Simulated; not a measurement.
# Mg on the Si site in SiC: how the atoms around it move

Mg on the Si site in SiC, a crystal with space group P6₃mc: charge state −2, in a supercell of 108 atoms. The atoms were relaxed with r²SCAN.

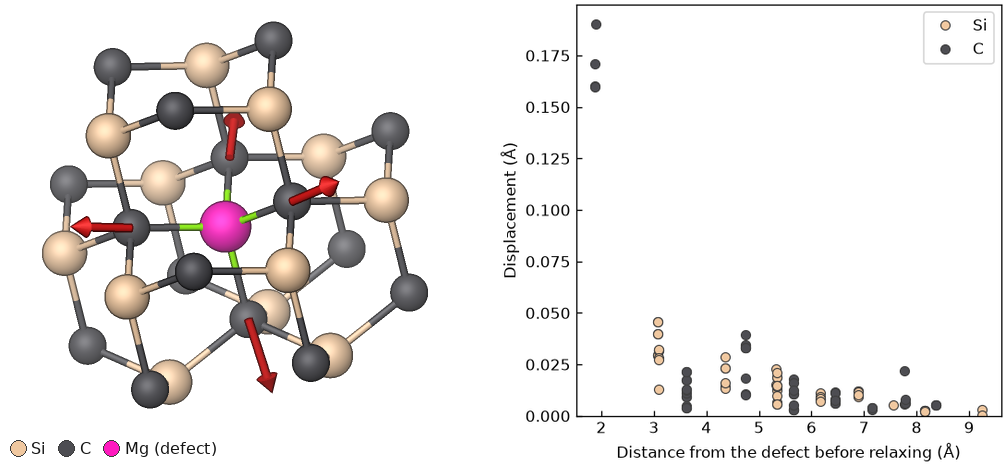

Left: the surroundings of the defect before relaxing, with arrows 8 times as long as the displacements. Right: how far each other atom moves.

The nearest neighbours of the Mg atom are four C. Their distance from it grows from 1.89 to 2.06 Å on average. The largest displacement of another atom is 0.19 Å; beyond 4.6 Å, half the shortest distance between a defect and its periodic image, no atom moves by more than 0.04 Å.

Measured cost: 3.5 min on 4 threads of Intel Xeon Platinum 8259CL at 2.50GHz (Skylake/Cascade Lake), shared host (relaxation of atoms, r2SCAN, MgSi53C54, 108 atoms, charge -2, k-mesh 1×1×1, cutoff 500 eV).
